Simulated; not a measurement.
# Gd₂CBr: which moments are parallel?

Gd₂CBr (space group P6₃/mmc, No. 194). Collinear spins, PBEsol+U. Arrows show the moments; their direction in space is only a way to draw them. Other atoms are drawn small. Thin lines mark a cell that repeats in the calculation.

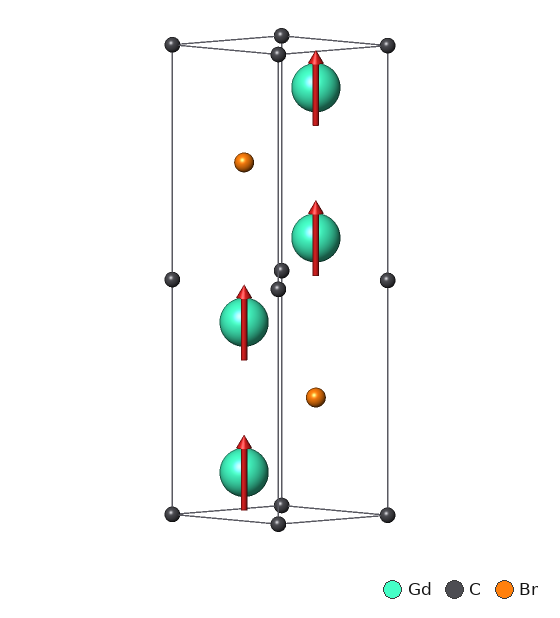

The Gd atoms carry 7.01 μB each, as the program attributes them to the atoms. Weaker moments, up to 0.16 μB on C, have no arrow. All Gd moments point the same way: the order is ferromagnetic. Whether this order is the lowest in energy takes runs of other orders to tell.

Cost of the run (SCF, PBEsol+U, spin-polarised, Gd2CBr, 8 atoms, k-mesh 14×14×4, cutoff 420 eV): 58 s of wall time on 4 threads of Arm Neoverse V1, shared host.
